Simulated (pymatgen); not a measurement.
# Sr₉Mg₃₈ with part of its Mg replaced by Ca

Sr₉Mg₃₈ (space group P6₃/mmc, No. 194), a = 10.500 Å and c = 28.251 Å. Kinematic patterns for Co Kα₁ radiation (1.7890 Å), with 10 %, 30 % and 40 % of the Mg atoms replaced at random by Ca. Each pattern is scaled to its strongest line.

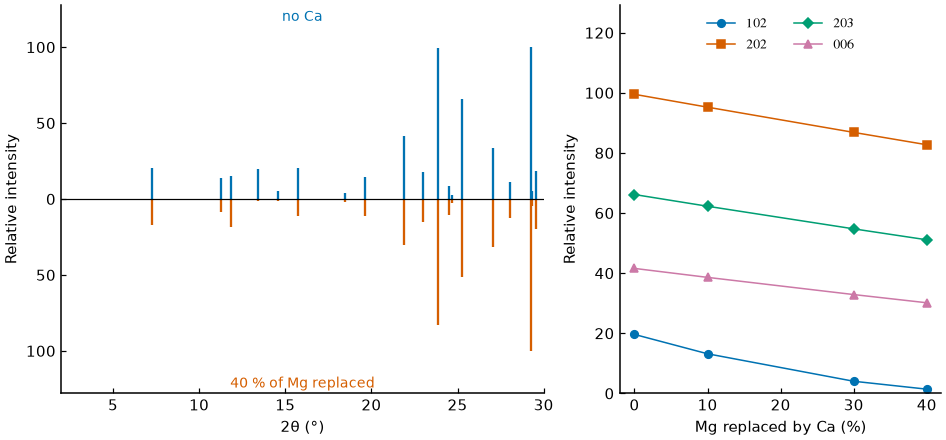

(102) at 13.44° changes most, from 20 % of the strongest line to 1 %. Ca has 20 electrons, Mg 12, so the site scatters X-rays more strongly, and lines in which it adds to or cancels the other atoms grow or fade. The cell was kept fixed, so the lines stay where they are; in a real solid solution the lattice constants would change too and shift them.

Unless a measurement is named, the values are calculated.

Wall times of the underlying runs (pymatgen, X-ray powder pattern, Sr9Mg38): 4 runs, 2.7 to 2.9 s each, on 1 thread of Arm Neoverse N1, shared host.
